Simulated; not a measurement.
# ZrB2 (P6/mmm): cell relaxations under several functionals, by script

Aim: cell relaxations under several functionals, for ZrB2 (P6/mmm), run from a script.

Computed with an electronic-structure code through its Python package. The levels of theory stand in the script.

## Step 1: The structure

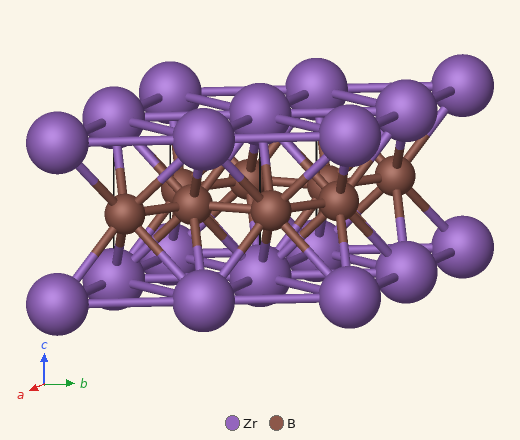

The starting structure, viewed slightly off an axis; zirconium purple, boron brown. 2×2×1 cells are drawn. Atoms on cell faces are repeated.

No structure file is read: the coordinates are typed or built in the script.

## Step 2: The code

Input file run_lattice.py:

```python
import warnings

import dft as az
import numpy as np

def edges_and_angles(cell):
    cell = np.asarray(cell)
    a, b, c = np.linalg.norm(cell, axis=1)
    cosines = cell[1] @ cell[2] / (b * c), cell[0] @ cell[2] / (a * c), cell[0] @ cell[1] / (a * b)
    return (a, b, c, *np.degrees(np.arccos(cosines)))


def main() -> None:
    warnings.simplefilter("ignore", az.DeckWarning)

    crystal = (
        az.Lattice.of((3.17, 0.0, 0.0), (-1.585, 2.745301, 0.0), (0.0, 0.0, 3.533))
        .atom("Zr", (0.0, 0.0, 0.0))
        .atom("B", (1 / 3, 2 / 3, 0.5))
        .atom("B", (2 / 3, 1 / 3, 0.5))
    )

    setup = (
        crystal.calculation()
        .occupations("cold", width=0.1)
        .kpoints(12, 12, 9, center="gamma")
        .relax(cell=True)
    )

    levels = [("r2scan", "none"), ("r2scan", "rvv10"), ("pbe", "d3bj")]
    print("level            a       b       c    alpha   beta  gamma  V/atom  steps")
    for name, dispersion in levels:
        seen = []
        run = setup.functional(name, dispersion=dispersion).session().plan()
        out = run.execute(on_event=lambda e: seen.append(e) if e["event"] == "relax_step" else None)
        cell = out.lattice.cell_ang
        label = name if dispersion == "none" else f"{name}+{dispersion}"
        print("{:13s} {:7.4f} {:7.4f} {:7.4f} {:6.2f} {:6.2f} {:6.2f}".format(label, *edges_and_angles(cell)), f"{abs(np.linalg.det(cell)) / len(out.lattice.sites):7.3f} {len(seen):5d}")


if __name__ == "__main__":
    main()
```

## Step 3: What the engine is handed

The engine receives this input (first run):

```yaml
crystal:
  lattice:
    - [3.17, 0.0, 0.0]
    - [-1.585, 2.745301, 0.0]
    - [0.0, 0.0, 3.533]
  atoms:
    - { symbol: Zr, position: [0.0, 0.0, 0.0] }
    - { symbol: B, position: [0.3333333333333333, 0.6666666666666666, 0.5] }
    - { symbol: B, position: [0.6666666666666666, 0.3333333333333333, 0.5] }
kpoints:
  mp_grid:
    grid: [12, 12, 9]
    shift: [0.0, 0.0, 0.0]
hamiltonian:
  xc: r2scan
  dispersion: none
scf:
  occupations:
    method: cold
    width: 0.1
relax:
  cell: {}
```

## Step 4: Running it

Launch:

```bash
python run_lattice.py
```

Standard output:

```text
level            a       b       c    alpha   beta  gamma  V/atom  steps
r2scan         3.1671  3.1671  3.5516  90.00  90.00 120.00  10.284     5
r2scan+rvv10   3.1638  3.1638  3.5448  90.00  90.00 120.00  10.243     5
pbe+d3bj       3.1443  3.1443  3.5106  90.00  90.00 120.00  10.019     6
```

It took 63 s on 1 thread of Arm Neoverse V1, shared host; peak memory 0.56 GiB.

## Step 5: Inputs of later runs

The engine's inputs for the other runs:

Run 2, against run 1:

```diff
@@ -16 +16 @@
-  dispersion: none
+  dispersion: rvv10
```

Run 3, against run 1:

```diff
@@ -15,2 +15,2 @@
-  xc: r2scan
-  dispersion: none
+  xc: pbe
+  dispersion: d3bj
```

## Step 6: The engine's runs

The 3 runs, in the order started:

```csv
run,functional,dispersion,energy (eV/atom),final volume (Å³/atom),pressure (GPa),SCF cycles in all,CPU time (s)
1,r2scan,none,-1503.7790,10.28,-0.02,22,22
2,r2scan,rvv10,-1503.2463,10.24,0.00,22,28
3,pbe,d3bj,-1499.9688,10.02,-0.03,25,11
```

Energies are free energies F = E - TS of the smeared occupations. Totals hang on method, basis and potentials, so only like runs compare.

## Step 7: Path of the relaxation of run 1

The steps of the relaxation:

```
step  energy from step 1 (eV/cell)  largest force component (eV/Å)  pressure (GPa)  volume (Å³)
   1                        0.0000                          0.0000            0.74        30.75
   2                        0.0001                          0.0000           -0.92        30.98
   3                       -0.0010                          0.0000           -0.06        30.86
   4                       -0.0010                          0.0000           -0.02        30.85
   5                       -0.0011                          0.0000           -0.02        30.85
```

Step 1 is the start. Step 5 repeats the geometry before it on a plane-wave basis chosen anew for that cell, so its energy need not be comparable with the rows above.

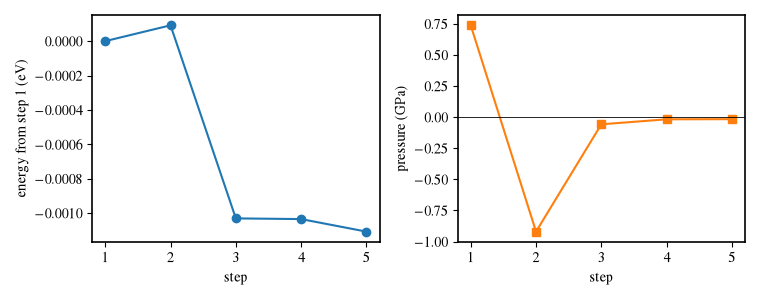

Energy and pressure along the relaxation.

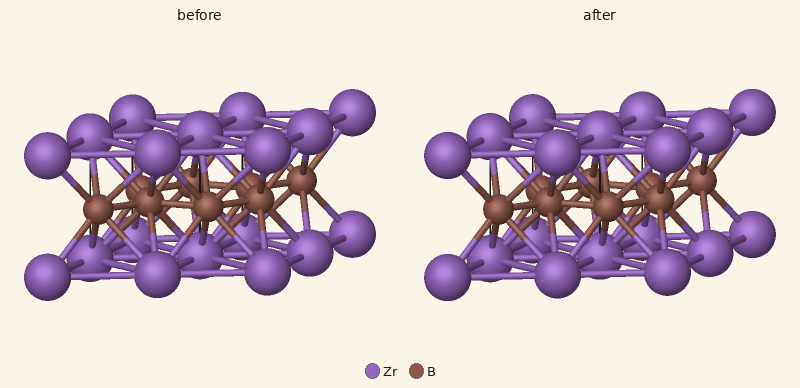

The structure before (left) and after (right) the relaxation, drawn at the same scale. The change is too small to see at this scale.

|  | before | after | change |
| --- | --- | --- | --- |
| a (Å) | 3.170 | 3.167 | -0.1 % |
| b (Å) | 3.170 | 3.167 | -0.1 % |
| c (Å) | 3.533 | 3.552 | +0.5 % |
| volume (Å³/atom) | 10.25 | 10.28 | +0.3 % |
| shortest distance (Å) | 1.830 | 1.829 | -0.1 % |
| space group (0.01 Å) | P6/mmm | P6/mmm | same |

The run keeps the 24 symmetry operations of the start, so it could not have lowered the symmetry.

## Step 8: The relaxation of run 3, step by step

Relaxation path:

```csv
step,E - E(step 1) (eV/cell),largest force component (eV/Å),pressure (GPa),volume (Å³)
1,0.0000,0.0000,-5.49,30.75
2,-0.0098,0.0000,2.22,29.79
3,-0.0127,0.0000,0.11,30.05
4,-0.0130,0.0000,-0.08,30.07
5,-0.0130,0.0000,0.00,30.06
6,-0.0122,0.0000,-0.03,30.06
```

Step 1 is the start. Step 6 repeats the geometry before it on a plane-wave basis chosen anew for that cell, so its energy need not be comparable with the rows above.

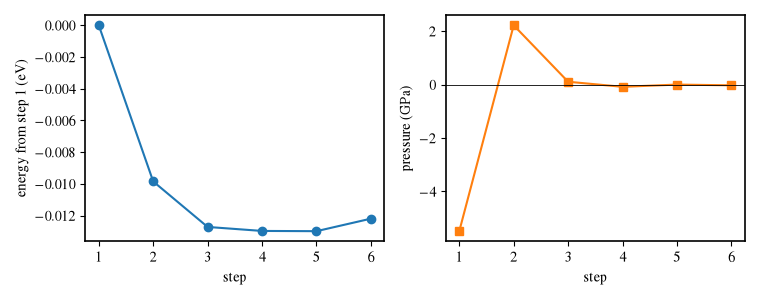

Energy and pressure along the relaxation.

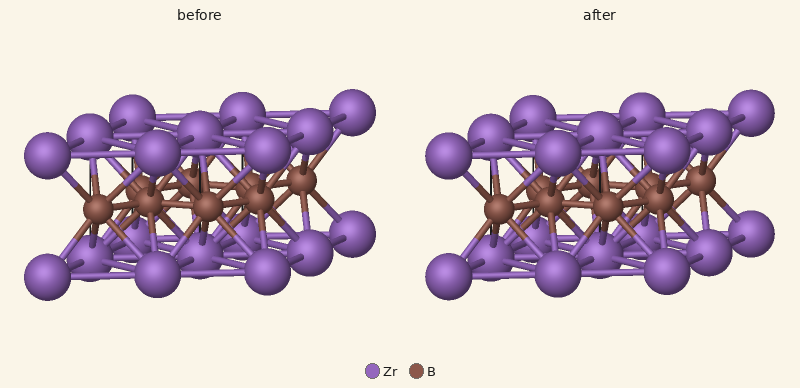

The structure before (left) and after (right) the relaxation, drawn at the same scale. The change is too small to see at this scale.

|  | before | after | change |
| --- | --- | --- | --- |
| a (Å) | 3.170 | 3.144 | -0.8 % |
| b (Å) | 3.170 | 3.144 | -0.8 % |
| c (Å) | 3.533 | 3.511 | -0.6 % |
| volume (Å³/atom) | 10.25 | 10.02 | -2.2 % |
| shortest distance (Å) | 1.830 | 1.815 | -0.8 % |
| space group (0.01 Å) | P6/mmm | P6/mmm | same |

Forces and stress were held to the start's 24 operations: a distortion of lower symmetry was not tested.

## Step 9: Summary of results

| quantity | value |
| --- | --- |
| runs compared | 3 |
| relaxed volume | 10.02 (pbe d3bj) to 10.28 Å³/atom (r2scan) |

From smallest to largest: PBE+D3BJ (10.02 Å³ an atom, -2.2 % against the start), r2SCAN+RVV10 (10.24 Å³ an atom, -0.1 % against the start) and r2SCAN (10.28 Å³ an atom, +0.3 % against the start). The spread is 2.6 % in volume. In run 1, over 3 moves the cell grew by 0.3 % in volume, and the space group stayed P6/mmm. In run 3, the volume shrank by 2.2 % over 4 moves, and the space group stayed P6/mmm. Reading the output:
- No spin polarisation was allowed.
- Forces vanish by symmetry, so the ions can't move, and the end may be a saddle.
